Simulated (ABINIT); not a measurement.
# Bands of TaAgO₃ along high-symmetry lines

TaAgO₃ (space group Pm3̄m, No. 221); a = 3.999 Å. The bands below were computed with PBEsol in ABINIT (a plane-wave cutoff of 1007 eV). Dots are the computed points. Zero is the top of the valence band.

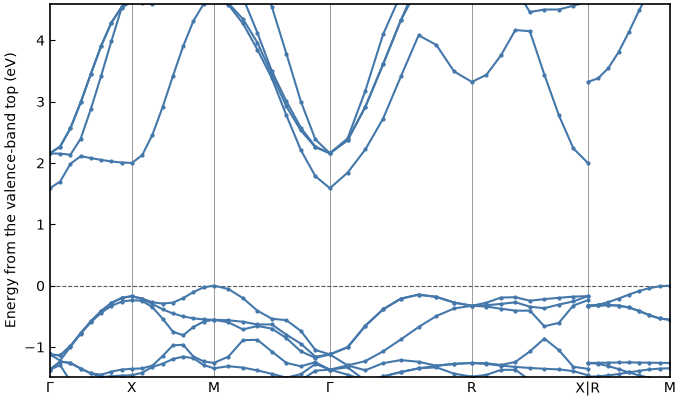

On the lines shown, the highest filled state is at M, the lowest empty one at Γ. The gap between them is 1.59 eV and indirect; the smallest vertical gap is 2.17 eV, at X. Gaps from PBEsol tend to fall short of measured ones, often by a third or more. Spin–orbit coupling is left out; with Ta in the crystal it would split and shift some of these bands, gaps included. Whether TaAgO₃ takes this structure at room conditions isn't tested here.

Wall times in the study that this comes from, which may hold more runs than are used here (ABINIT, PBEsol, TaAgO3, 5 atoms, cutoff 37 Ha), all on 4 MPI ranks of Arm Neoverse V1, shared host:

| run | k-mesh | wall time |
| --- | --- | --- |
| SCF | 6×6×6 | 46 s |
| bands | – | 52 s |

Each time is that of one step. Some steps read the files of earlier runs, which need not all be listed here.
